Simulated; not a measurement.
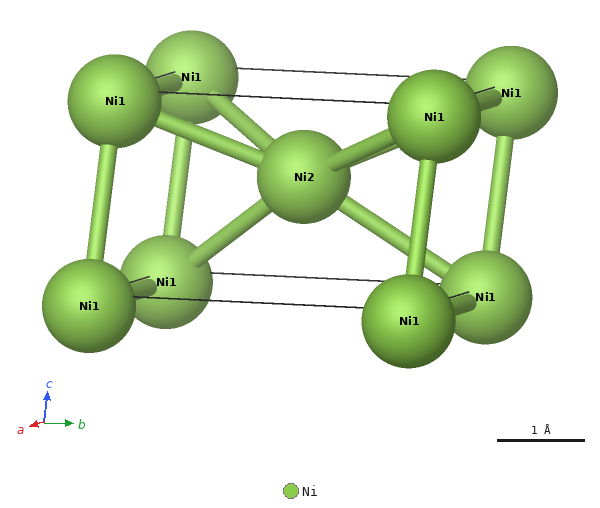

*The structure (ball-and-stick view of the cell of the calculation, set on other vectors, seen slightly off an axis; atoms are numbered from 1 in the order of the input). An atom can appear more than once, as a periodic image.*

Run report: Ni, single-point calculation

- system: Ni (P2₁/m, 2 atoms in the cell)
- method: DFT PBE, scalar-relativistic, plane waves, PAW, PAW set soft_1, spin-polarised

The structure derives from a Materials Project entry. Figures and captions count atoms from 1; the log counts them from 0 in places.

### Log
```
Engine: dft, aarch64-unknown-linux-gnu
Pseudopotentials: kind: paw
Pseudopotential: Ni, paw, valence charge 18, recommended cutoff 420 eV (normal), [file]
Functional definition: PBE
  parameter kappa = 0.804
  parameter beta = 0.06672455060314922
  exchange = pbe_x(kappa = kappa, mu = beta*pi^2/3)
  correlation = pbe_c(beta = beta)
Crystal: 2 atoms, lattice volume = 21.959 Å³
Basis set: ecut = 520 eV, 609 PW (Γ), exchange–correlation on 40×40×60 points (8 copies of the dense FFT grid, shifted against one another)
Bands: 23, of which v1, the nominal top of the filled ones, is band 18 counted from 1 (17 counted from 0)
Symmetry: 4 space group operations
Space group: P21/m (ITA 11), of the structure as read, at distance tolerance 2.8e-5 Å
Magnetic group: BNS 11.50 (UNI 57), of the structure as read, at distance tolerance 2.8e-5 Å
k-points: 1414 of 4800
Non-local potential: Ni, projectors of the file, l = 0: 3, l = 1: 2, l = 2: 3, l = 3: 1
PAW form: soft (Blöchl's): semilocal exchange-correlation on the pseudo side does not see the compensation charge
PAW one-centre angular grid: Ni, 590 points (default); XC on 64 Gauss nodes
Initial density: superposition of atomic densities (chi_scale 0.1, normalization cell)
Starting moments: Σ|m| = 1.28 μB on 2 of 2 sites
Initial wavefunctions: pseudopotential atomic-orbital guess
Functional: x = pbe(κ = 0.804, μ = 0.2195149727645171), c = pbe(β = 0.06672455060314922)
iter 1 solved again at ethr=2.25e-3 eV; its pass at ethr=3.10e-3 eV (dr2=8.10e-1 eV) is discarded
SCF iter   1: F=—  HF=-11677.722481 eV  |F-HF|=—  |Δ(HF+E_count)|=         —  Δρ=7.52e-2 (↑9.03e-3 ↓7.52e-2)  dr2=8.11e-1  dr2_m=2.57e-1  M=1.505 μB ∫|m|=1.573 μB  β_m=0.30  ethr=2.25e-3  ⟨swp⟩=1.0  Hψ=332698  notcnv=0
Mixer restart at iter 1: flushing history
preconditioner: auto → none  [metal: Δε(μ)=0.000 eV  Ē_g=9.275 eV  σ=0.150 eV  W_gap=0.00  n_scr=6 (ndim 8)  ℏωp=35.4 eV  f_vac=0.000  D(μ)=4.51/eV (n_scr^D=82)  sad-step TF]
SCF iter   2: F=—  HF=-11677.796733 eV  |F-HF|=—  |Δ(HF+E_count)|=   7.43e-2  Δρ=2.24e-2 (↑2.13e-2 ↓2.24e-2)  dr2=1.50e-2  dr2_m=8.79e-2  M=1.427 μB ∫|m|=1.514 μB  β_m=0.35  ethr=2.25e-3  ⟨swp⟩=2.7  Hψ=102579  notcnv=0
SCF iter   3: F=—  HF=-11678.489829 eV  |F-HF|=—  |Δ(HF+E_count)|=   6.93e-1  Δρ=1.36e-2 (↑1.36e-2 ↓6.05e-3)  dr2=1.14e-2  dr2_m=1.50e-2  M=1.356 μB ∫|m|=1.464 μB  β_m=0.52  ethr=4.17e-5  ⟨swp⟩=2.0  Hψ=145830  notcnv=0  defer=239
SCF iter   4: F=—  HF=-11679.036494 eV  |F-HF|=—  |Δ(HF+E_count)|=   5.47e-1  Δρ=1.47e-2 (↑1.25e-2 ↓1.47e-2)  dr2=8.85e-2  dr2_m=1.38e-3  M=1.269 μB ∫|m|=1.400 μB  β_m=0.50  ethr=3.17e-5  ⟨swp⟩=2.4  Hψ=130489  notcnv=0  defer=344
SCF iter   5: F=—  HF=-11679.202088 eV  |F-HF|=—  |Δ(HF+E_count)|=   1.66e-1  Δρ=2.58e-3 (↑8.14e-4 ↓2.58e-3)  dr2=2.61e-4  dr2_m=4.39e-4  M=1.241 μB ∫|m|=1.378 μB  β_m=0.67  ethr=3.17e-5  ⟨swp⟩=2.0  Hψ=131131  notcnv=0  defer=514
SCF iter   6: F=—  HF=-11679.255234 eV  |F-HF|=—  |Δ(HF+E_count)|=   5.31e-2  Δρ=2.27e-3 (↑1.06e-3 ↓2.27e-3)  dr2=1.45e-3  dr2_m=1.25e-4  M=1.207 μB ∫|m|=1.352 μB  β_m=0.67  ethr=7.26e-7  ⟨swp⟩=2.1  Hψ=137111  notcnv=0  defer=514
SCF iter   7: F=—  HF=-11679.260798 eV  |F-HF|=—  |Δ(HF+E_count)|=   5.56e-3  Δρ=5.05e-4 (↑1.64e-4 ↓5.05e-4)  dr2=5.47e-5  dr2_m=8.49e-6  M=1.197 μB ∫|m|=1.344 μB  β_m=0.70  ethr=7.26e-7  ⟨swp⟩=2.0  Hψ=117536  notcnv=0  defer=529
SCF iter   8: F=—  HF=-11679.260981 eV  |F-HF|=—  |Δ(HF+E_count)|=   1.83e-4  Δρ=1.26e-4 (↑2.56e-5 ↓1.26e-4)  dr2=2.56e-6  dr2_m=6.25e-7  M=1.195 μB ∫|m|=1.342 μB  β_m=0.74  ethr=1.52e-7  ⟨swp⟩=2.3  Hψ=102539  notcnv=0  defer=593
SCF iter   9: F=—  HF=-11679.260984 eV  |F-HF|=—  |Δ(HF+E_count)|=   2.98e-6  Δρ=2.72e-5 (↑4.07e-6 ↓2.72e-5)  dr2=9.85e-8  dr2_m=3.21e-8  M=1.195 μB ∫|m|=1.341 μB  β_m=0.87  ethr=7.12e-9  ⟨swp⟩=2.0  Hψ=101188  notcnv=0  defer=611
SCF iter  10: F=—  HF=-11679.260984 eV  |F-HF|=—  |Δ(HF+E_count)|=   5.25e-8  Δρ=2.12e-6 (↑4.87e-7 ↓2.12e-6)  dr2=4.03e-10  dr2_m=2.24e-10  M=1.194 μB ∫|m|=1.341 μB  β_m=0.87  ethr=2.74e-10  ⟨swp⟩=2.1  Hψ=107439  notcnv=0  defer=615
SCF iter  11: F=-11679.260984 eV  HF=-11679.260984 eV  |F-HF|=1.82e-12  |Δ(HF+E_count)|=  8.11e-10  Δρ=3.32e-7 (↑3.14e-7 ↓3.32e-7)  dr2=2.80e-11  dr2_m=2.74e-12  M=1.194 μB ∫|m|=1.341 μB  ethr=1.12e-12  ⟨swp⟩=6.8  Hψ=405642  notcnv=0
SCF 1 converged in 11 iterations: F = -11679.260984 eV  dr2 = 2.80e-11
  greatest PAW one-centre occupation: 1.001 electrons in one spin orbital (limit 2), on the Ni atom at site 1 (counted from 0), in its partial waves of l = 1
```

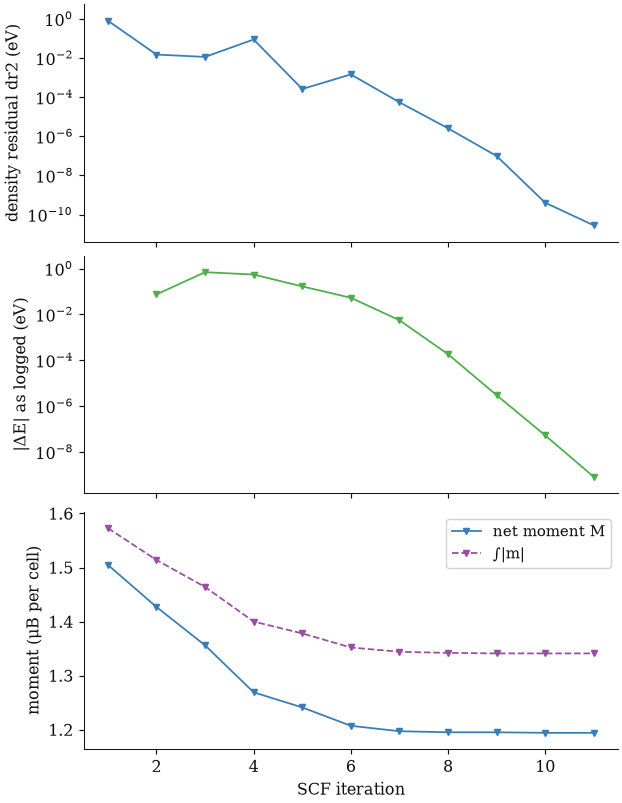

*Convergence of the self-consistent field: density residual dr2, size of the energy change and magnetic moment against the SCF iteration.*

The residual falls unevenly and jumps up by a factor of two or more 2 times on the way down. The net moment goes from 1.5 to 1.2 μB per cell.

```
SCF converged after 11 iterations
Magnetization: 1.1945 μB (18.5972 up, 17.4028 down)
Absolute magnetization: 1.3430 μB (∫|ρ↑−ρ↓|, with the PAW one-centre terms)
Spin contamination: 0.0126 ħ² per cell (⟨S²⟩ above its minimum at these occupations)
Per-site moments (μB) at R_I (Å): [(0.6319350632788006, 0.9750718375805928), (0.6319350632788006, 0.9750718375805928)]
Free energy (F): -11679.260984 eV
Harris-Foulkes:  -11679.260984 eV  (|F-HF|=1.82e-12)
Internal energy: -11679.220410 eV  (E = F + TS)
E sigma→0 (E₀):  -11679.240697 eV
Entropy (-TS):   -0.040574 eV (-20.287 meV/atom)
Fermi energy:    17.667690 eV
--- Per-component energies (eV) ---
  E_band       = -581.851748
  E_kinetic    = 678.105277
  E_local      = -5514.764510  (includes V_loc(G=0)·N_el)
  E_nonlocal   = -232.512635
  E_hartree    = 2989.580559
  E_xc         = -225.357675
  E_vxc        = -290.748795  (∫ρ·V_xc dr)
  E_paw        = -3315.088530  (= ΣΔE_a)
  E_vpaw       = -1201.093585  (= ΣTr[D̂ρ^β])
  E_aug_tail   = 0.000853  (compensation charges beyond the density's cutoff)
  E_ewald      = -6059.183748
  E_smearing   = -0.040574  (= −TS)
  E_closure    = 0.000000  (closes the sum)
  Σ components = -11679.260984   (vs F -11679.260984, Δ=0.00e0)
--- Forces (eV/Å), atoms counted from 1 ---
  atom   1  Ni    -0.10293671     0.10293671     0.48875748
  atom   2  Ni     0.10293671    -0.10293671    -0.48875748
  max |Σ_I F_I| component: 5.55e-17 eV/Å
--- Stress (GPa, compression-positive) ---
        1.978750      -0.940883      -0.719225
       -0.940883       1.978750       0.719225
       -0.719227       0.719227      -0.634712
  P = ⅓ Tr σ = 1.1076 GPa (11.076 kbar)
--- Band table (eV; the first three rows and the last of 2828) ---
  k-point 0 ↑: bands = ["-85.8253", "-85.7875", "-46.3433", "-46.1292", "-46.1161", "-46.0865", "-46.0863", "-46.0557", "8.6859", "12.9960", "14.4426", "15.2045", "15.3691", "15.3817", "16.5662", "16.5815", "16.6622", "16.8393", "17.3935", "17.8082", "23.9566", "36.6818", "37.7069"]
  k-point 1 ↑: bands = ["-85.8247", "-85.7882", "-46.3396", "-46.1306", "-46.1176", "-46.0865", "-46.0863", "-46.0567", "8.7577", "12.9733", "14.4508", "15.1894", "15.3596", "15.4154", "16.4985", "16.6248", "16.6471", "16.8595", "17.3599", "17.4994", "24.4251", "36.7629", "37.7999"]
  k-point 2 ↑: bands = ["-85.8228", "-85.7900", "-46.3286", "-46.1387", "-46.1178", "-46.0870", "-46.0858", "-46.0596", "8.9713", "12.8864", "14.4768", "15.1443", "15.3321", "15.5089", "16.4172", "16.5446", "16.7111", "16.8242", "16.8921", "17.2622", "25.6118", "37.0005", "38.0784"]
  k-point 1413 ↓: bands = ["-84.9887", "-84.9887", "-45.5252", "-45.5252", "-45.4399", "-45.4399", "-45.3963", "-45.3963", "14.0827", "14.0827", "14.7947", "14.7947", "16.2111", "16.2111", "17.0864", "17.0864", "18.2345", "18.2345", "22.0319", "22.0319", "25.3449", "25.3449", "30.9460"]
--- Löwdin populations: 2 sites ---
  site symbol       q [e]    m [muB]
     0     Ni     17.7746     0.6240
     1     Ni     17.7746     0.6240
  spilling = 0.012521 (of n_electrons = 36.000000)
```

### File populations.tsv
```
# site	symbol	l	j	q_up	q_dn
# orbitals = lowdin
# n_electrons = 36.000000
# spilling = 0.012521
0	Ni	0_3S	-	0.997468	0.997527
0	Ni	0_4S	-	0.461644	0.470018
0	Ni	1_3P	-	2.998049	2.997947
0	Ni	2_3D	-	4.742132	4.109839
1	Ni	0_3S	-	0.997468	0.997527
1	Ni	0_4S	-	0.461644	0.470018
1	Ni	1_3P	-	2.998049	2.997947
1	Ni	2_3D	-	4.742132	4.109839
```

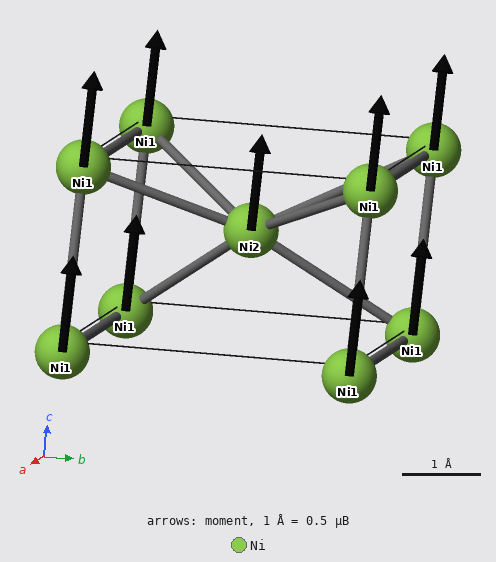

*Magnetic moments of the sites as black arrows (ball-and-stick view of the cell of the calculation, set on other vectors, seen slightly off an axis; atoms are numbered from 1 in the order of the input); small moments hardly show. The run is collinear, so the axis drawn is arbitrary.*

Site moments: Ni1, Ni2 (0.63 μB). They are counted near the atoms and needn't add up to the moment of the cell.

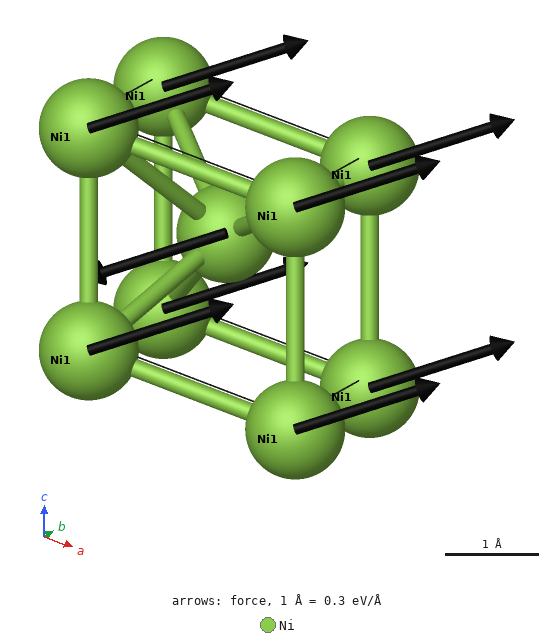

*Forces on the atoms as black arrows (ball-and-stick view of the cell of the calculation, set on other vectors, seen slightly off an axis; atoms are numbered from 1 in the order of the input).*

The largest act on Ni1, Ni2 (0.51 eV/Å). The geometry is not a stationary point of this energy.

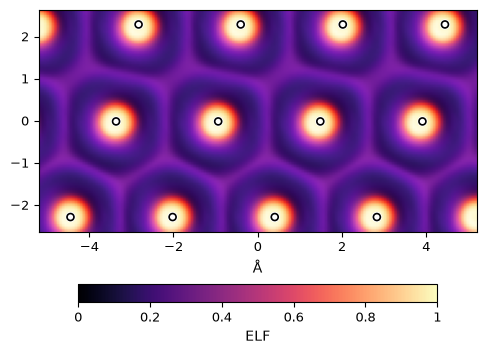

*ELF on the (11̄0) plane of the conventional cell. Circles mark the nuclei in the plane (Ni).*

Ni–Ni (2.36 Å): the ELF is about 0.25 at the midpoint (no shared electron pair). Ni–Ni (2.43 Å): the ELF is about 0.25 at the midpoint; no localised pair between them. Ni–Ni (2.52 Å): the ELF is about 0.25 at the midpoint (no shared electron pair). Ni–Ni (2.64 Å): the ELF is about 0.25 at the midpoint (no localised pair between them). The strong features right at Ni lie inside the PAW spheres (semicore, d or f shells) and say nothing about bonding. The fields are those of the smooth PAW valence density.

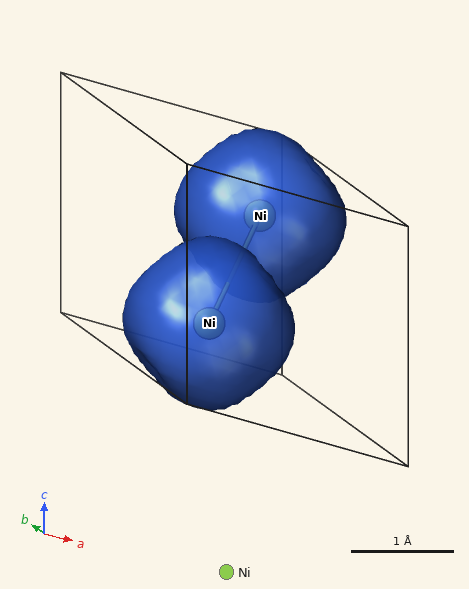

*Isosurfaces of the spin density at +0.03 (blue) and −0.03 e/Å³ (red), seen slightly off an axis. Sticks mark near contacts. The outline is the cell set on symmetry axes.*

The cell of the calculation (2 atoms) carries 1.2 μB net. Only one sign reaches the isovalue.

The run was set up as follows.

### Input
```yaml
crystal:
  lattice:
    - [-1.4001489781, 1.4001489781, 1.4001489781]
    - [1.4001489781, -1.4001489781, 1.4001489781]
    - [2.8002979563, 2.8002979563, 0.0]
  atoms:
    - { symbol: Ni, position: [0.0069849426, -0.0541227837, 0.0], spin: 0.64 }
    - { symbol: Ni, position: [0.4930150574, 0.5541227837, 0.5], spin: 0.64 }
basis:
  ecutwfc: 520.0
kpoints:
  mp_grid: { grid: [20, 20, 12] }
hamiltonian:
  xc: pbe
  pseudopotentials: { kind: paw, paw: { folder: soft_1 } }
scf:
  occupations: { method: gaussian, width: 0.15 }
output:
  forces: true
  stress: true
  eigenvalues: true
  populations: true
  write_density: true
  write_potential: true
  elf: true
  volumetric_format: npy
magnetization:
  spin_polarized: true
```

Run as:
```bash
dft run input.yaml --threads 2 --pin off --max-ram 4096MiB --backend cpu --events-out ev --progress --plain --runs-dir out
```

### Key numbers

```csv
quantity,value
outcome,converged
space group (tolerance 0.01 Å),P2₁/m (11)
electrons treated,36
free energy,−11679.2610 eV
Fermi energy,17.668 eV
gap on the k-point mesh,none (metallic)
net moment of the cell,1.19 μB
integrated absolute moment,1.34 μB
pressure,1.11 GPa
largest force (length of the vector),0.510 eV/Å
hardware,"2 threads of Arm Neoverse V1, 24 GiB of memory available, shared host"
wall time,1.8 min (CPU time 3.5 min)
peak memory,1.5 GiB
```

### Notes

The electronic state found may not be the lowest one.
